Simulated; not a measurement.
# Band structure of WSe₂, by element

A single layer of WSe₂ with a hexagonal cell, 3.4 Å from its lowest to its highest nuclei; a = 3.320 Å in the plane. Computed with PBE and spin–orbit coupling (a plane-wave cutoff of 420 eV and 12 × 12 × 1 k-points). The size of the dots shows how much of each state lies on each element, as shares of the weight projected on atoms.

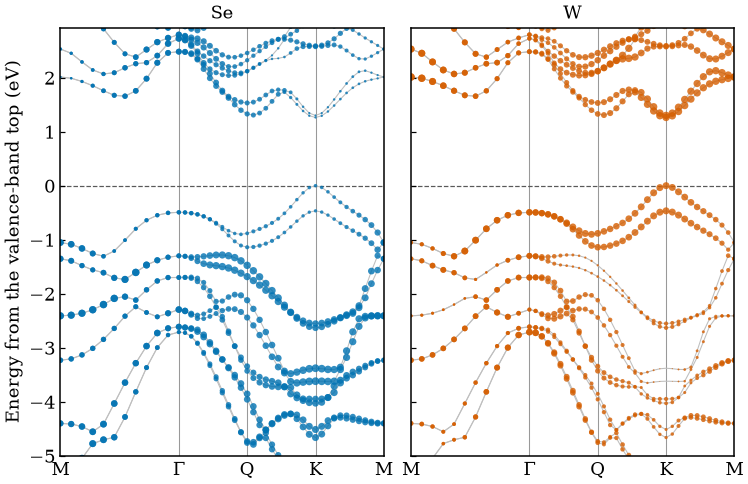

At the valence-band top, at K, 80 % of the weight lies on W and 20 % on Se. At the conduction-band bottom, at K, 91 % of the weight lies on W and 9 % on Se. Both band edges lie at K on this path. The gap is 1.26 eV and direct on this path, to within 0.01 eV. PBE as a rule gives too small a gap, so the measured one is probably larger.

Run time: 69 s on 4 threads of Intel Xeon at 2.50GHz (Skylake/Cascade Lake), shared host (SCF and bands, PBE, spin-orbit, WSe2, 3 atoms, k-mesh 12×12×1, cutoff 420 eV).
